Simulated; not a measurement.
# Nb4SiSb2 (I4/mcm): electronic structure

What is the electronic structure of Nb4SiSb2 (I4/mcm) at the cell found before?

Computed with an electronic-structure code (DFT PBE, scalar-relativistic, plane waves, PAW, unless a step's input says otherwise).

**The experiment to reproduce.**

Single-crystal X-ray diffraction at 160 K gives a = 10.3638 ± 0.0002 Å and c = 4.9151 ± 0.0002 Å [1]. Silicon atoms form chains along c with a Si–Si distance of 2.4576 ± 0.0001 Å [1]. This is half of c by symmetry, so it is no independent test of a calculated structure. Each Si has eight Nb neighbours at 2.6252 ± 0.0006 Å, and the shortest Nb–Sb contact is 2.8238 ± 0.0007 Å [1]. Nb atoms in adjacent columns approach to 3.0449 ± 0.0013 Å, though slightly shorter Nb–Nb distances also occur in the structure [1].

Powder X-ray diffraction with Rietveld refinement, on a polycrystalline sample at room temperature, gives a = 10.3686 ± 0.0004 Å and c = 4.9193 ± 0.0002 Å [1]. Both exceed the 160 K values, by 0.0048 and 0.0042 Å, as thermal expansion would lead one to expect, although sample form and technique differ too.

Four-point resistivity on a sintered polycrystalline pellet shows a superconducting transition in zero field, with its midpoint at about 1.65 K [1].

Specific heat places the transition at about 1.6 K, from an entropy-conserving construction, and its jump is taken as confirming bulk superconductivity [1]. An α-model fit yields an electronic coefficient of 9.00 mJ mol⁻¹ K⁻² per formula unit [1]. This coefficient includes the electron–phonon enhancement, so it should lie above the value derived from a bare band density of states.

Magnetisation at 1 T is positive and independent of temperature from 10 to 300 K, which is interpreted as Pauli paramagnetism [1].

Sources

[1] "Discovery of superconductivity in Nb4SiSb2 with a V4SiSb2-type structure and implications of interstitial doping on its physical properties" (2022, doi:10.1039/d2tc01510b)

The values used for the comparison:

From “Discovery of superconductivity in Nb4SiSb2 with a V4SiSb2-type structure and implications of interstitial doping on its physical properties”, 2022, pmc:9386687, for a powder of Nb4SiSb2 at 300 K: lattice constant a 10.3686 ± 0.0004 Å.

From “Discovery of Superconductivity in Nb4SiSb2 with a V4SiSb2-Type Structure and Implications of Interstitial Doping on its Physical Properties”, 2022, arxiv:2208.04834, for a bulk crystal of Nb4SiSb2 at 160 K: lattice constant c 4.9151 ± 0.0002 Å.

The results are compared with them further down.

### 1 The structure to begin with

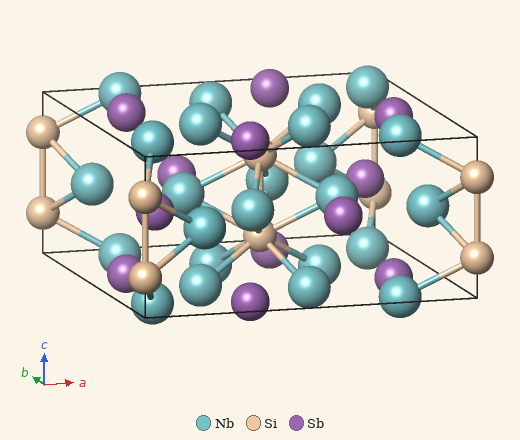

Start, viewed slightly off an axis; niobium teal, silicon light orange, antimony purple. Atoms on the faces are drawn again on the opposite ones. The cell drawn here is the conventional one.

As a file:

```
CELL_PARAMETERS angstrom
-5.22480 5.22480 2.47208
5.22480 -5.22480 2.47208
5.22480 5.22480 -2.47208
ATOMIC_POSITIONS crystal
Nb 0.08513 0.79452 0.87965
Nb 0.91487 0.20548 0.12035
Nb 0.79452 0.91487 0.70940
Nb 0.20548 0.08513 0.29060
Nb 0.41487 0.29452 0.70940
Nb 0.58513 0.70548 0.29060
Nb 0.70548 0.41487 0.12035
Nb 0.29452 0.58513 0.87965
Si 0.25000 0.25000 0.00000
Si 0.75000 0.75000 0.00000
Sb 0.85968 0.64032 0.50000
Sb 0.14032 0.35968 0.50000
Sb 0.64032 0.14032 0.78065
Sb 0.35968 0.85968 0.21935
```

### 2 A single point with the electronic structure

input.yaml

```yaml
crystal:
  lattice:
    - [-5.2248016587, 5.2248016587, 2.472077058]
    - [5.2248016587, -5.2248016587, 2.472077058]
    - [5.2248016587, 5.2248016587, -2.472077058]
  atoms:
    - { symbol: Nb, position: [0.0851262545, 0.7945226016, 0.8796488561] }
    - { symbol: Nb, position: [0.9148737455, 0.2054773984, 0.1203511439] }
    - { symbol: Nb, position: [0.7945226016, 0.9148737455, 0.7093963471] }
    - { symbol: Nb, position: [0.2054773984, 0.0851262545, 0.2906036529] }
    - { symbol: Nb, position: [0.4148737455, 0.2945226016, 0.7093963471] }
    - { symbol: Nb, position: [0.5851262545, 0.7054773984, 0.2906036529] }
    - { symbol: Nb, position: [0.7054773984, 0.4148737455, 0.1203511439] }
    - { symbol: Nb, position: [0.2945226016, 0.5851262545, 0.8796488561] }
    - { symbol: Si, position: [0.25, 0.25, 0.0] }
    - { symbol: Si, position: [0.75, 0.75, 0.0] }
    - { symbol: Sb, position: [0.8596757606, 0.6403242394, 0.5] }
    - { symbol: Sb, position: [0.1403242394, 0.3596757606, 0.5] }
    - { symbol: Sb, position: [0.6403242394, 0.1403242394, 0.7806484788] }
    - { symbol: Sb, position: [0.3596757606, 0.8596757606, 0.2193515212] }
basis:
  ecutwfc: 420
  ecutrho_ratio: 4
kpoints:
  mp_grid: { grid: [8, 8, 8] }
  band_path:
    path:
      - [[0.0, 0.0, 0.0], [0.0, 0.0, 0.5], [-0.5, 0.5, 0.5], [0.0, 0.0, 0.0], [0.30596602, 0.30596602, -0.30596602]]
      - [[-0.30596602, 0.69403398, 0.30596602], [-0.5, 0.5, 0.5]]
      - [[0.0, 0.0, 0.5], [0.25, 0.25, 0.25], [0.0, 0.5, 0.0], [0.0, 0.0, 0.0]]
    npoints: 10
hamiltonian:
  xc: pbe
scf:
  occupations: { method: gaussian, width: 0.05 }
  n_extra_bands: 51
output:
  forces: true
  stress: true
  eigenvalues: true
  populations: true
  dos: { projected: true, de: 0.02, nscf_kmesh: { grid: [12, 12, 12] } }
  bader: false
```

Launch:

```sh
$ dft run input.yaml --threads 4 --pin off --max-ram 10240MiB --backend cpu --events-out ev --progress --plain --runs-dir out
```

The log of the run:

```text
Warning: RAYON_NUM_THREADS=4 ignored (pool sized by the plan → 4); use --threads N
scf.n_extra_bands = 51 over 86 filled bands (N_el = 172.0): the run solves 137 bands
Engine: dft, aarch64-unknown-linux-gnu
Pseudopotentials: kind: paw
Pseudopotential: Nb, paw, valence charge 13, recommended cutoff 420 eV (normal), Nb.paw
Pseudopotential: Si, paw, valence charge 4, recommended cutoff 420 eV (normal), Si.paw
Pseudopotential: Sb, paw, valence charge 15, recommended cutoff 420 eV (normal), Sb.paw
Functional definition: PBE
  parameter kappa = 0.804
  parameter beta = 0.06672455060314922
  exchange = pbe_x(kappa = kappa, mu = beta*pi^2/3)
  correlation = pbe_c(beta = beta)
Crystal: 14 atoms, lattice volume = 269.937 Å³
Basis set: ecut = 420 eV, 5241 PW (Γ), exchange–correlation on 108×108×108 points (8 copies of the dense FFT grid, shifted against one another)
Bands: 137, of which v1, the nominal top of the filled ones, is band 86 counted from 1 (85 counted from 0)
Symmetry: 16 space group operations
Space group: I4/mcm (ITA 140), of the structure as read, at distance tolerance 6.5e-5 Å
k-points: 59 of 512
Non-local potential: Nb, projectors of the file, l = 0: 3, l = 1: 2, l = 2: 2, l = 3: 1
Non-local potential: Si, projectors of the file, l = 0: 2, l = 1: 2, l = 2: 2
Non-local potential: Sb, projectors of the file, l = 0: 2, l = 1: 2, l = 2: 2, l = 3: 2
PAW form: soft (Blöchl's): semilocal exchange-correlation on the pseudo side does not see the compensation charge
PAW one-centre angular grid: Nb, 590 points (default); XC on 64 Gauss nodes
PAW one-centre angular grid: Si, 110 points (default); XC on 64 Gauss nodes
PAW one-centre angular grid: Sb, 590 points (default); XC on 64 Gauss nodes
Initial density: superposition of atomic densities (neutral atoms: chi_scale 0, normalization atom), corrected by the library's trained network
Initial wavefunctions: pseudopotential atomic-orbital guess
Functional: x = pbe(κ = 0.804, μ = 0.2195149727645171), c = pbe(β = 0.06672455060314922)
SCF iter   1: F=—  HF=-63634.252252 eV  |F-HF|=—  |Δ(HF+E_count)|=         —  Δρ=3.83e-3  dr2=3.65e-2  ethr=1.77e-3  ⟨swp⟩=5.9  Hψ=35759  notcnv=0  defer=479
preconditioner: auto → Kerker (q_TF=auto, 2.531 Å⁻¹)  [metal: Δε(μ)=0.005 eV  Ē_g=8.913 eV  σ=0.050 eV  W_gap=0.06  n_scr=72 (ndim 8)  ℏωp=18.6 eV  f_vac=0.001  D(μ)=11.01/eV (n_scr^D=94)]
SCF iter   2: F=—  HF=-63634.250238 eV  |F-HF|=—  |Δ(HF+E_count)|=   2.01e-3  Δρ=2.42e-3  dr2=1.81e-2  ethr=2.12e-5  ⟨swp⟩=1.9  Hψ=9663  notcnv=0  defer=1267
SCF iter   3: F=—  HF=-63634.249117 eV  |F-HF|=—  |Δ(HF+E_count)|=   1.12e-3  Δρ=3.17e-4  dr2=2.75e-4  ethr=1.05e-5  ⟨swp⟩=2.0  Hψ=7304  notcnv=0  defer=1267
SCF iter   4: F=—  HF=-63634.249112 eV  |F-HF|=—  |Δ(HF+E_count)|=   4.69e-6  Δρ=1.09e-4  dr2=6.71e-5  ethr=1.60e-7  ⟨swp⟩=2.2  Hψ=8238  notcnv=0  defer=1267
SCF iter   5: F=—  HF=-63634.248603 eV  |F-HF|=—  |Δ(HF+E_count)|=   5.09e-4  Δρ=4.23e-5  dr2=1.54e-5  ethr=3.90e-8  ⟨swp⟩=2.0  Hψ=7484  notcnv=0  defer=1267
SCF iter   6: F=—  HF=-63634.248605 eV  |F-HF|=—  |Δ(HF+E_count)|=   1.34e-6  Δρ=1.79e-5  dr2=3.27e-6  ethr=8.98e-9  ⟨swp⟩=2.0  Hψ=7506  notcnv=0  defer=1267
SCF iter   7: F=—  HF=-63634.248605 eV  |F-HF|=—  |Δ(HF+E_count)|=   4.28e-8  Δρ=6.62e-6  dr2=5.67e-7  ethr=1.90e-9  ⟨swp⟩=2.0  Hψ=7514  notcnv=0  defer=1267
SCF iter   8: F=-63634.248605 eV  HF=-63634.248605 eV  |F-HF|=5.25e-8  |Δ(HF+E_count)|=   4.97e-8  Δρ=2.18e-6  dr2=6.15e-8  ethr=5.81e-11  ⟨swp⟩=11.9  Hψ=43193  notcnv=0
SCF 1 converged in 8 iterations: F = -63634.248605 eV  dr2 = 6.15e-8
NSCF: frozen V_eff on 83 k-points
NSCF: frozen V_eff on 163 k-points
SCF converged after 8 iterations
Free energy (F): -63634.248605 eV
Harris-Foulkes:  -63634.248605 eV  (|F-HF|=5.25e-8)
Internal energy: -63634.234821 eV  (E = F + TS)
E sigma→0 (E₀):  -63634.241713 eV
Entropy (-TS):   -0.013784 eV (-0.985 meV/atom)
Fermi energy:    15.707873 eV
--- Per-component energies (eV) ---
  E_band       = -1102.473675
  E_kinetic    = 4078.629801
  E_local      = -12142.287790  (includes V_loc(G=0)·N_el)
  E_nonlocal   = 2466.766697
  E_hartree    = 4772.929139
  E_xc         = -2075.593414
  E_vxc        = -2192.591017  (∫ρ·V_xc dr)
  E_paw        = -43924.013631  (= ΣΔE_a)
  E_vpaw       = -2858.850960  (= ΣTr[D̂ρ^β])
  E_aug_tail   = 0.000062  (compensation charges beyond the density's cutoff)
  E_ewald      = -16810.665685
  E_smearing   = -0.013784  (= −TS)
  E_closure    = -0.000000  (closes the sum)
  Σ components = -63634.248605   (vs F -63634.248605, Δ=0.00e0)
--- Forces (eV/Å), atoms counted from 1 ---
  atom   1  Nb    -0.00025400    -0.00042568     0.00000000
  atom   2  Nb     0.00025400     0.00042568     0.00000000
  atom   3  Nb     0.00042568    -0.00025400     0.00000000
  atom   4  Nb    -0.00042568     0.00025400     0.00000000
  atom   5  Nb    -0.00025400     0.00042568     0.00000000
  atom   6  Nb     0.00025400    -0.00042568     0.00000000
  atom   7  Nb     0.00042568     0.00025400     0.00000000
  atom   8  Nb    -0.00042568    -0.00025400    -0.00000000
  atom   9  Si    -0.00000000    -0.00000000     0.00000000
  atom  10  Si    -0.00000000    -0.00000000     0.00000000
  atom  11  Sb    -0.00032809     0.00032809     0.00000000
  atom  12  Sb     0.00032809    -0.00032809     0.00000000
  atom  13  Sb    -0.00032809    -0.00032809     0.00000000
  atom  14  Sb     0.00032809     0.00032809     0.00000000
  max |Σ_I F_I| component: 8.24e-18 eV/Å
--- Stress (GPa, compression-positive) ---
       -0.000622       0.000000       0.000000
        0.000000      -0.000622       0.000000
        0.000000      -0.000000       0.003759
  P = ⅓ Tr σ = 0.0008 GPa (0.008 kbar)
--- Band table (eV; the first three rows and the last of 59) ---
  k-point 0: bands = ["-39.3943", "-39.3510", "-39.3510", "-39.3217", "-39.3006", "-39.2912", "-39.2912", "-39.2698", "-15.7539", "-15.7375", "-15.6433", "-15.6433", "-15.6052", "-15.6052", "-15.5957", "-15.5697", "-15.5478", "-15.5478", "-15.5232", "-15.4964", "-15.4469", "-15.4469", "-15.3945", "-15.3917", "-15.3696", "-15.3045", "-15.3045", "-15.2908", "-15.2321", "-15.1535", "-15.1535", "-15.0816", "-13.2424", "-13.2380", "-13.2365", "-13.2365", "-13.2304", "-13.2304", "-13.2302", "-13.2276", "-13.2245", "-13.2245", "-13.2211", "-13.2176", "-13.2161", "-13.2161", "-13.2156", "-13.2153", "-13.2088", "-13.2070", "-13.2020", "-13.2020", "4.1643", "5.4861", "6.0332", "6.0332", "6.1852", "9.2830", "9.9040", "10.1217", "10.1217", "10.7589", "11.4368", "11.5819", "11.5819", "11.7172", "11.8142", "11.8142", "11.8374", "12.7365", "13.2466", "13.2466", "13.2869", "13.3948", "13.3948", "13.8784", "13.9137", "13.9149", "13.9149", "14.0779", "14.3863", "14.7150", "14.8647", "15.0504", "15.1046", "15.1046", "15.6879", "15.6879", "16.5108", "16.5108", "16.6581", "16.8694", "17.2582", "17.3306", "17.3306", "17.6987", "17.7371", "17.7371", "18.1507", "18.1814", "18.2701", "18.5336", "18.5336", "18.5392", "19.2398", "19.2398", "19.3115", "19.3115", "19.3205", "19.3272", "19.4083", "19.9597", "20.2743", "20.8665", "21.0188", "21.4373", "21.4373", "21.8905", "21.9977", "22.0837", "22.4909", "22.4909", "22.5744", "22.7906", "22.7906", "22.9407", "23.9425", "24.2092", "24.2092", "24.5780", "24.5780", "24.9011", "24.9011", "25.4796", "26.2216", "26.2524", "26.2773"]
[... 3 lines left out ...]
--- Löwdin populations: 14 sites ---
  site symbol       q [e]
     0     Nb     12.9755
     1     Nb     12.9755
     2     Nb     12.9755
     3     Nb     12.9755
     4     Nb     12.9755
     5     Nb     12.9755
     6     Nb     12.9755
     7     Nb     12.9755
     8     Si      3.8999
     9     Si      3.8999
    10     Sb     14.8961
    11     Sb     14.8961
    12     Sb     14.8961
    13     Sb     14.8961
  spilling = 0.004720 (of n_electrons = 172.000000)
```

Run time: 5.4 min. Hardware: 4 threads of Arm Neoverse N1, shared host; peak memory 3.6 GiB.

Read off: volume 19.281 Å³/atom, pressure 0.00 GPa, no gap.

From the band file, the three levels under and over the Fermi level at the path's corners (eV, zero at the Fermi level):

| point | filled | empty |
| --- | --- | --- |
| Γ | -0.60 -0.02 -0.02 | 0.80 0.80 0.95 |
| X | -0.65 -0.53 -0.10 | 0.11 0.41 0.64 |
| M | -0.40 0.00 0.00 | 0.09 0.14 0.57 |
| Z | -1.35 -1.18 -0.21 | 0.09 0.09 0.33 |
| Z0 | -1.35 -1.18 -0.21 | 0.09 0.09 0.33 |
| P | -1.61 -1.52 -1.52 | 0.38 0.38 0.71 |
| N | -1.59 -1.50 -1.50 | 0.18 0.18 0.41 |

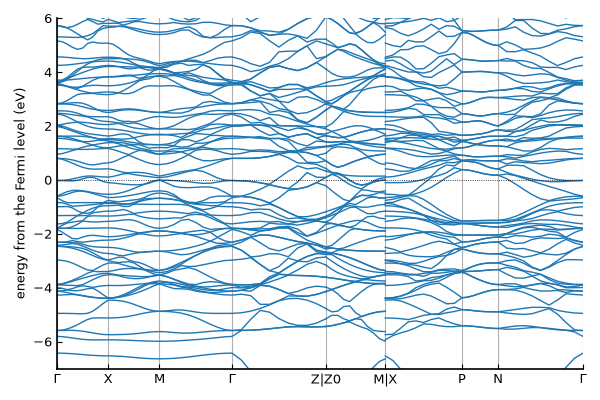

Bands along the path. Levels are joined in order of energy over 10 intervals a leg, so crossings can look like kinks. Deeper bands lie below the window.

Counts of states by energy window, in eV from the Fermi level:

| from | to | total | Nb 4d | Sb 5p | Si 3p | Si 3s |
| --- | --- | --- | --- | --- | --- | --- |
| -7 | -6 | 0.41 | 0.18 | 0.00 | 0.05 | 0.17 |
| -6 | -5 | 5.11 | 1.47 | 1.38 | 1.00 | 0.05 |
| -5 | -4 | 6.76 | 2.64 | 2.42 | 0.73 | 0.06 |
| -4 | -3 | 12.72 | 6.13 | 4.12 | 1.59 | 0.10 |
| -3 | -2 | 9.90 | 5.76 | 2.53 | 0.94 | 0.05 |
| -2 | -1 | 14.60 | 11.73 | 1.80 | 0.21 | 0.05 |
| -1 | 0 | 6.45 | 5.27 | 0.72 | 0.07 | 0.01 |
| 0 | 1 | 10.00 | 8.35 | 0.58 | 0.24 | 0.04 |
| 1 | 2 | 16.01 | 13.34 | 0.79 | 0.37 | 0.09 |
| 2 | 3 | 9.93 | 7.31 | 1.07 | 0.30 | 0.05 |
| 3 | 4 | 11.17 | 6.73 | 2.26 | 0.48 | 0.16 |
| 4 | 5 | 8.04 | 3.03 | 1.63 | 0.79 | 0.64 |
| 5 | 6 | 6.40 | 1.70 | 1.11 | 0.78 | 0.30 |

Below -7 eV the file holds 7.9 more states, down to its end at -10 eV.

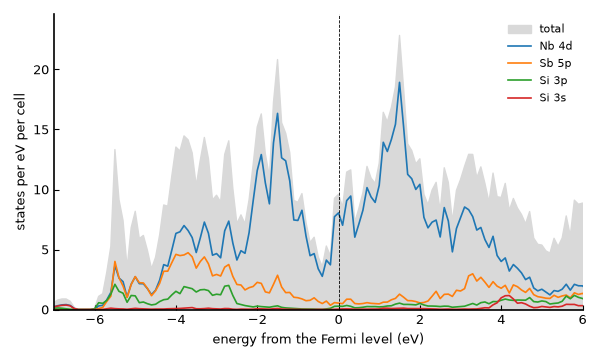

Total and projected density of states, in bins of 0.1 eV; the range shown is -7 to 6 eV.

### 3 Summary of results

| quantity | value |
| --- | --- |
| pressure | 0.00 GPa |
| gap | none (metal) |
| states at the Fermi level | about 7.6 (mean within 0.5 eV; 9.7 at the level itself) per eV per cell |

What this shows: It comes out metallic; the largest share of the states at the Fermi level is Nb 4d (85 % of the projected weight). A measured lattice constant a of Nb4SiSb2 is 10.3686 Å (300 K; powder; “Discovery of superconductivity in Nb4SiSb2 with a V4SiSb2-type structure and implications of interstitial doping on its physical properties”, 2022, pmc:9386687); the calculated 10.450 Å misses it by +0.8 %. 2 values of this kind are on record (10.3638 to 10.3686 Å); this one was drawn at random among those near their median, those with a stated uncertainty first. The calculation is for 0 K without zero-point motion. A measured lattice constant c of Nb4SiSb2 is 4.9151 Å (160 K; “Discovery of Superconductivity in Nb4SiSb2 with a V4SiSb2-Type Structure and Implications of Interstitial Doping on its Physical Properties”, 2022, arxiv:2208.04834); the calculated 4.944 Å misses it by +0.6 %. 2 values of this kind are on record (4.9151 to 4.9193 Å); this one was drawn at random among those near their median, those with a stated uncertainty first. Spin–orbit coupling is left out, though the cell holds Sb; it can open a gap where p bands cross.
